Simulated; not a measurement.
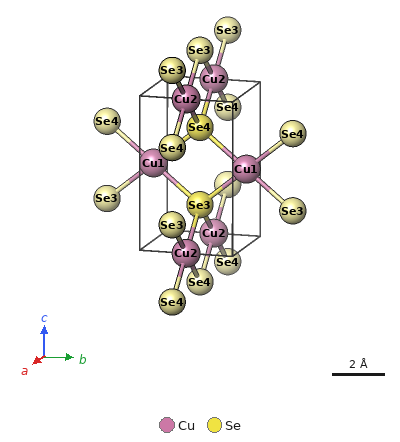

Figure 1. The structure as given in the input (ball-and-stick view of the cell of the calculation, seen slightly off an axis; neighbours outside the cell are drawn fainter; atoms are numbered from 1 in the order of the input). Near neighbours in the crystal (not all of them lie inside the picture): Cu has 4 Se at 2.44 Å; Se has 4 Cu at 2.44 Å.

## Geometry relaxation of CuSe (part 1 of 2)

CuSe (C2/c, 4 atoms in the cell), computed with DFT PBE+U, scalar-relativistic, plane waves, PAW, Ueff = 4 eV on Cu d, no spin polarisation.

The structure was made by swapping elements on the sites of another compound; it need not be a known phase. It belongs to a series of runs on one base structure; here: O -> Se on all its sites, cell and atoms relaxed. Figures and captions count atoms from 1; the log counts them from 0 in places.

The input
```yaml
crystal:
  lattice:
    - [2.67519968, -2.6676015824, 0.0561335917]
    - [2.67519968, 2.6676015824, 0.0561335917]
    - [-0.1383552917, 0.0, 6.1560379729]
  atoms:
    - { symbol: Cu, position: [0.5, 0.0, 0.5] }
    - { symbol: Cu, position: [0.0, 0.5, 0.0] }
    - { symbol: Se, position: [0.5003637121, 0.4996362879, 0.25] }
    - { symbol: Se, position: [0.4996362879, 0.5003637121, 0.75] }
basis:
  ecutwfc: 420
kpoints:
  mp_grid: { grid: [12, 12, 8] }
hamiltonian:
  xc: pbe
  hubbard: { sites: [{ species: Cu, l: d, u_eff: 4.0 }] }
scf:
  occupations: { method: gaussian, width: 0.1 }
output:
  forces: true
  stress: true
  eigenvalues: true
relax:
  adjacent_minimum: "off"
  f_tol: 0.01
  max_steps: 60
  cell: { stress_tol: 0.1 }
```

Command:
```bash
dft run input.yaml --threads 1 --pin off --max-ram 2560MiB --backend cpu --events-out ev --progress --plain --runs-dir out
```

What the program printed
```
Cu: projections on atomic orbitals take those of the free atom [Ne] 3s2 3p6 3d10 4s1, of charge +0.00 (hamiltonian.pseudopotentials.projection_atoms); the dataset's partial waves leave at most 2.0e-6 of an orbital's norm unspanned inside its sphere
Se: projections on atomic orbitals take those of the free atom [Ar] 3d10 4s2 4p4, of charge +0.00 (hamiltonian.pseudopotentials.projection_atoms); the dataset's partial waves leave at most 2.3e-6 of an orbital's norm unspanned inside its sphere
Engine: dft, x86_64-unknown-linux-gnu
Pseudopotentials: kind: paw
Pseudopotential: Cu, paw, valence charge 19, recommended cutoff 420 eV (normal), Cu.paw
Pseudopotential: Se, paw, valence charge 16, recommended cutoff 420 eV (normal), Se.paw
Functional definition: PBE
  parameter kappa = 0.804
  parameter beta = 0.06672455060314922
  exchange = pbe_x(kappa = kappa, mu = beta*pi^2/3)
  correlation = pbe_c(beta = beta)
Crystal: 4 atoms, lattice volume = 87.905 Å³
Basis set: ecut = 420 eV, 1709 PW (Γ), exchange–correlation on 54×54×90 points (8 copies of the dense FFT grid, shifted against one another)
Bands: 42, of which v1, the nominal top of the filled ones, is band 35 counted from 1 (34 counted from 0)
Symmetry: 4 space group operations
Space group: C2/c (ITA 15), of the structure as read, at distance tolerance 4.4e-5 Å
k-points: 320 of 1152
Non-local potential: Cu, projectors of the file, l = 0: 3, l = 1: 2, l = 2: 3, l = 3: 1
Non-local potential: Se, projectors of the file, l = 0: 2, l = 1: 2, l = 2: 3, l = 3: 1
PAW form: soft (Blöchl's): semilocal exchange-correlation on the pseudo side does not see the compensation charge
PAW one-centre angular grid: Cu, 590 points (default); XC on 64 Gauss nodes
PAW one-centre angular grid: Se, 590 points (default); XC on 64 Gauss nodes
Initial density: superposition of atomic densities (chi_scale 0.1, normalization cell, long waves of neutral atoms under a Hubbard term (reshape's long-wave potential 0.00 eV rms, cloud 2.52 Å wide))
Initial wavefunctions: pseudopotential atomic-orbital guess
Functional: x = pbe(κ = 0.804, μ = 0.2195149727645171), c = pbe(β = 0.06672455060314922)
SCF iter   1: F=—  HF=-24188.484775 eV  |F-HF|=—  |Δ(HF+E_count)|=         —  Δρ=5.03e-2  dr2=2.42e0  ethr=3.10e-3  ⟨swp⟩=5.6  Hψ=46096  notcnv=0  defer=31
preconditioner: auto → LDOS  [metal: Δε(μ)=0.033 eV  Ē_g=10.422 eV  σ=0.100 eV  W_gap=0.18  n_scr=28 (ndim 8)  ℏωp=23.1 eV  f_vac=0.157  D(μ)=1.04/eV (n_scr^D=2)  β→1.0]
SCF iter   2: F=—  HF=-24192.383764 eV  |F-HF|=—  |Δ(HF+E_count)|=    3.90e0  Δρ=2.14e-1  dr2=2.70e1  ethr=3.10e-3  ⟨swp⟩=3.0  Hψ=31640  notcnv=0  defer=713  recentre
SCF iter   3: F=—  HF=-24188.192734 eV  |F-HF|=—  |Δ(HF+E_count)|=    4.19e0  Δρ=3.39e-2  dr2=1.06e0  ethr=3.10e-3  ⟨swp⟩=3.0  Hψ=31969  notcnv=0  defer=623
SCF iter   4: F=—  HF=-24187.972370 eV  |F-HF|=—  |Δ(HF+E_count)|=   2.20e-1  Δρ=1.30e-2  dr2=1.45e-1  ethr=1.51e-3  ⟨swp⟩=2.0  Hψ=19253  notcnv=0  defer=701
SCF iter   5: F=—  HF=-24187.937388 eV  |F-HF|=—  |Δ(HF+E_count)|=   3.50e-2  Δρ=8.24e-3  dr2=4.51e-2  ethr=2.07e-4  ⟨swp⟩=2.0  Hψ=21905  notcnv=0  defer=703
SCF iter   6: F=—  HF=-24187.928727 eV  |F-HF|=—  |Δ(HF+E_count)|=   8.66e-3  Δρ=1.65e-3  dr2=1.39e-3  ethr=6.44e-5  ⟨swp⟩=2.0  Hψ=19141  notcnv=0  defer=705
SCF iter   7: F=—  HF=-24187.929031 eV  |F-HF|=—  |Δ(HF+E_count)|=   3.04e-4  Δρ=1.82e-3  dr2=2.11e-3  ethr=1.99e-6  ⟨swp⟩=1.9  Hψ=14863  notcnv=0  defer=703
SCF iter   8: F=—  HF=-24187.928751 eV  |F-HF|=—  |Δ(HF+E_count)|=   2.79e-4  Δρ=8.98e-4  dr2=5.56e-4  ethr=1.99e-6  ⟨swp⟩=1.2  Hψ=12891  notcnv=0  defer=703
SCF iter   9: F=—  HF=-24187.928658 eV  |F-HF|=—  |Δ(HF+E_count)|=   9.37e-5  Δρ=2.44e-4  dr2=4.15e-5  ethr=7.94e-7  ⟨swp⟩=2.0  Hψ=14648  notcnv=0  defer=703
SCF iter  10: F=—  HF=-24187.928650 eV  |F-HF|=—  |Δ(HF+E_count)|=   7.46e-6  Δρ=1.29e-5  dr2=1.01e-7  ethr=5.93e-8  ⟨swp⟩=2.0  Hψ=17238  notcnv=0  defer=703
SCF iter  11: F=-24187.928650 eV  HF=-24187.928650 eV  |F-HF|=1.25e-8  |Δ(HF+E_count)|=   1.30e-8  Δρ=1.75e-6  dr2=2.20e-9  ethr=1.43e-10  ⟨swp⟩=10.3  Hψ=62953  notcnv=0
SCF 1 converged in 11 iterations: F = -24187.928650 eV  dr2 = 2.20e-9
  greatest PAW one-centre occupation: 1.000 electrons in one spin orbital (limit 2), on the Cu atom at site 1 (counted from 0), in its partial waves of l = 0
relax step   1: F+E_penalty+E_count = -24187.92865027 eV  Δ(F+E_penalty+E_count) = +0.000e0 eV  max|allowed force component| = 7.583e-4 eV/Å  Δτ_max = 0.0000 Å  P = +0.302 GPa  Ω = 87.905 Å³  (11 SCF iters, dr2 threshold 1.00e-7 eV, accepted)
Crystal: 4 atoms, lattice volume = 88.018 Å³
Basis set: ecut = 420 eV, 1713 PW (Γ), exchange–correlation on 54×54×90 points (8 copies of the dense FFT grid, shifted against one another)
Initial density: handed on by an earlier stage of this run
Initial wavefunctions: those handed on with the density
iter 1 solved again at ethr=4.40e-7 eV; its pass at ethr=3.10e-3 eV (dr2=3.08e-4 eV) is discarded
SCF iter   1: F=—  HF=-24187.930845 eV  |F-HF|=—  |Δ(HF+E_count)|=         —  Δρ=6.38e-4  dr2=2.80e-4  ethr=4.40e-7  ⟨swp⟩=2.0  Hψ=69101  notcnv=0
preconditioner: auto → LDOS  [metal: Δε(μ)=0.005 eV  Ē_g=9.830 eV  σ=0.100 eV  W_gap=0.03  n_scr=36 (ndim 8)  ℏωp=23.1 eV  f_vac=0.192  D(μ)=1.20/eV (n_scr^D=2)  β→1.0]
SCF iter   2: F=—  HF=-24187.930882 eV  |F-HF|=—  |Δ(HF+E_count)|=   3.71e-5  Δρ=8.75e-4  dr2=4.03e-4  ethr=4.01e-7  ⟨swp⟩=2.0  Hψ=24018  notcnv=0
SCF iter   3: F=—  HF=-24187.930818 eV  |F-HF|=—  |Δ(HF+E_count)|=   6.33e-5  Δρ=5.32e-4  dr2=1.56e-4  ethr=4.01e-7  ⟨swp⟩=2.0  Hψ=24651  notcnv=0
SCF iter   4: F=—  HF=-24187.930787 eV  |F-HF|=—  |Δ(HF+E_count)|=   3.13e-5  Δρ=2.14e-4  dr2=2.49e-5  ethr=2.23e-7  ⟨swp⟩=2.0  Hψ=15296  notcnv=0
SCF iter   5: F=—  HF=-24187.930782 eV  |F-HF|=—  |Δ(HF+E_count)|=   5.31e-6  Δρ=3.74e-5  dr2=7.79e-7  ethr=3.55e-8  ⟨swp⟩=2.0  Hψ=17962  notcnv=0
SCF iter   6: F=-24187.930782 eV  HF=-24187.930782 eV  |F-HF|=1.93e-10  |Δ(HF+E_count)|=   1.70e-7  Δρ=3.58e-6  dr2=4.34e-9  ethr=5.71e-10  ⟨swp⟩=5.7  Hψ=54460  notcnv=0
SCF 2 converged in 6 iterations: F = -24187.930782 eV  dr2 = 4.34e-9
relax step   2: F+E_penalty+E_count = -24187.93078155 eV  Δ(F+E_penalty+E_count) = -2.131e-3 eV  max|allowed force component| = 5.555e-4 eV/Å  Δτ_max = 0.0000 Å  P = +0.011 GPa  Ω = 88.018 Å³  energy of the carried Pulay correction = -3.888e-5 eV  (6 SCF iters, dr2 threshold 4.00e-7 eV, accepted)
Crystal: 4 atoms, lattice volume = 87.960 Å³
Basis set: ecut = 420 eV, 1717 PW (Γ), exchange–correlation on 54×54×90 points (8 copies of the dense FFT grid, shifted against one another)
iter 1 solved again at ethr=1.15e-7 eV; its pass at ethr=3.10e-3 eV (dr2=8.05e-5 eV) is discarded
SCF iter   1: F=—  HF=-24187.930956 eV  |F-HF|=—  |Δ(HF+E_count)|=         —  Δρ=2.78e-4  dr2=4.79e-5  ethr=1.15e-7  ⟨swp⟩=3.4  Hψ=65118  notcnv=0
preconditioner: auto → LDOS  [metal: Δε(μ)=0.003 eV  Ē_g=9.831 eV  σ=0.100 eV  W_gap=0.02  n_scr=36 (ndim 8)  ℏωp=23.1 eV  f_vac=0.191  D(μ)=1.20/eV (n_scr^D=2)  β→1.0]
SCF iter   2: F=—  HF=-24187.930986 eV  |F-HF|=—  |Δ(HF+E_count)|=   2.95e-5  Δρ=5.48e-4  dr2=1.60e-4  ethr=6.85e-8  ⟨swp⟩=2.0  Hψ=24657  notcnv=0  recentre
SCF iter   3: F=—  HF=-24187.930953 eV  |F-HF|=—  |Δ(HF+E_count)|=   3.22e-5  Δρ=2.33e-4  dr2=3.04e-5  ethr=6.85e-8  ⟨swp⟩=2.0  Hψ=24673  notcnv=0
SCF iter   4: F=—  HF=-24187.930947 eV  |F-HF|=—  |Δ(HF+E_count)|=   6.72e-6  Δρ=1.96e-5  dr2=1.71e-7  ethr=4.34e-8  ⟨swp⟩=2.0  Hψ=18496  notcnv=0
SCF iter   5: F=-24187.930947 eV  HF=-24187.930947 eV  |F-HF|=2.74e-9  |Δ(HF+E_count)|=   3.79e-8  Δρ=2.45e-6  dr2=2.45e-9  ethr=7.13e-11  ⟨swp⟩=5.5  Hψ=56947  notcnv=0
SCF 3 converged in 5 iterations: F = -24187.930947 eV  dr2 = 2.45e-9
relax step   3: F+E_penalty+E_count = -24187.93094681 eV  Δ(F+E_penalty+E_count) = -1.653e-4 eV  max|allowed force component| = 2.679e-4 eV/Å  Δτ_max = 0.0000 Å  P = -0.022 GPa  Ω = 87.960 Å³  energy of the carried Pulay correction = -2.690e-5 eV  (5 SCF iters, dr2 threshold 4.99e-8 eV, accepted)
Initial wavefunctions: pseudopotential atomic-orbital guess (no wavefunctions were taken with the density)
iter 1 solved again at ethr=9.69e-8 eV; its pass at ethr=3.10e-3 eV (dr2=6.78e-5 eV) is discarded
SCF iter   1: F=—  HF=-24187.929716 eV  |F-HF|=—  |Δ(HF+E_count)|=         —  Δρ=2.48e-4  dr2=1.24e-6  ethr=9.69e-8  ⟨swp⟩=3.0  Hψ=80355  notcnv=0
preconditioner: auto → LDOS  [metal: Δε(μ)=0.003 eV  Ē_g=9.833 eV  σ=0.100 eV  W_gap=0.02  n_scr=36 (ndim 8)  ℏωp=23.1 eV  f_vac=0.191  D(μ)=1.20/eV (n_scr^D=2)  β→1.0]
SCF iter   2: F=—  HF=-24187.930968 eV  |F-HF|=—  |Δ(HF+E_count)|=   1.25e-3  Δρ=3.14e-5  dr2=5.80e-7  ethr=1.77e-9  ⟨swp⟩=2.0  Hψ=21674  notcnv=0
SCF iter   3: F=—  HF=-24187.930968 eV  |F-HF|=—  |Δ(HF+E_count)|=   7.34e-8  Δρ=6.44e-5  dr2=2.19e-6  ethr=8.28e-10  ⟨swp⟩=2.0  Hψ=24678  notcnv=0  recentre
SCF iter   4: F=—  HF=-24187.930968 eV  |F-HF|=—  |Δ(HF+E_count)|=   3.55e-7  Δρ=5.07e-6  dr2=1.11e-8  ethr=8.28e-10  ⟨swp⟩=2.0  Hψ=24651  notcnv=0
SCF iter   5: F=—  HF=-24187.930968 eV  |F-HF|=—  |Δ(HF+E_count)|=   3.20e-7  Δρ=6.42e-7  dr2=3.81e-10  ethr=1.58e-11  ⟨swp⟩=2.2  Hψ=20276  notcnv=0
SCF iter   6: F=-24187.930968 eV  HF=-24187.930968 eV  |F-HF|=0.00e0  |Δ(HF+E_count)|=  6.84e-10  Δρ=2.93e-7  dr2=4.77e-11  ethr=1.00e-12  ⟨swp⟩=5.0  Hψ=50519  notcnv=0
SCF 4 converged in 6 iterations: F = -24187.930968 eV  dr2 = 4.77e-11
relax step   4: F+E_penalty+E_count = -24187.93096834 eV  Δ(F+E_penalty+E_count) = -2.153e-5 eV  max|allowed force component| = 2.684e-4 eV/Å  Δτ_max = 0.0000 Å  P = -0.023 GPa  Ω = 87.960 Å³  stress off target by 3.00e-2 GPa  SCF on the basis re-selected at this cell (its energy is not comparable with the rows above)  (6 SCF iters)
```

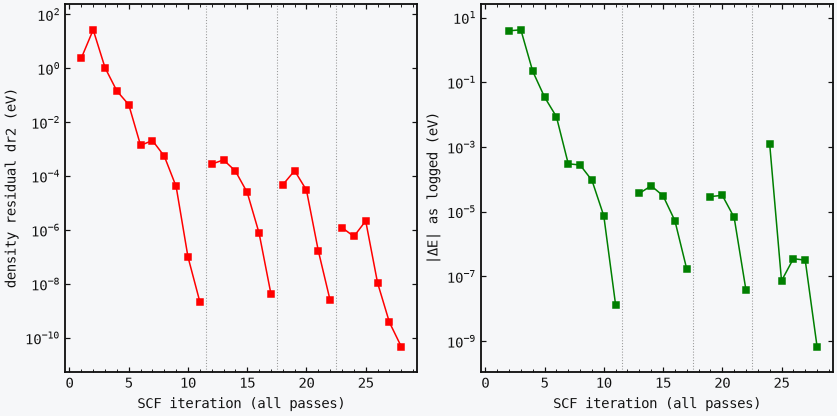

Figure 2. Convergence of the self-consistent field: density residual dr2 and size of the energy change against the SCF iteration. The dotted lines part the SCF passes of the relaxation: geometry steps, rejected trials and re-solves on a re-selected basis. The passes take 11, 6, 5 and 6 iterations.

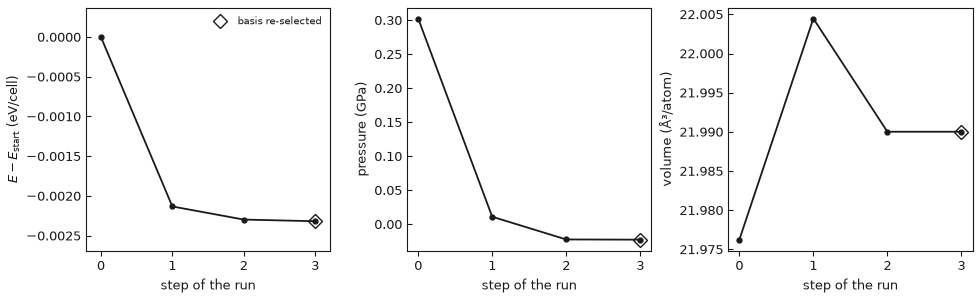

Figure 3. Progress of the relaxation, step by step (the first geometry is step 0 here and step 1 in the log).

Cost: a run of the PBE+U cell relaxation behind this (4 atoms in its input) took 3.8 min of wall time on one thread of Intel Xeon Platinum 8488C (Sapphire Rapids), with a peak memory of 1.7 GiB. The host was shared, and the program was a development build.
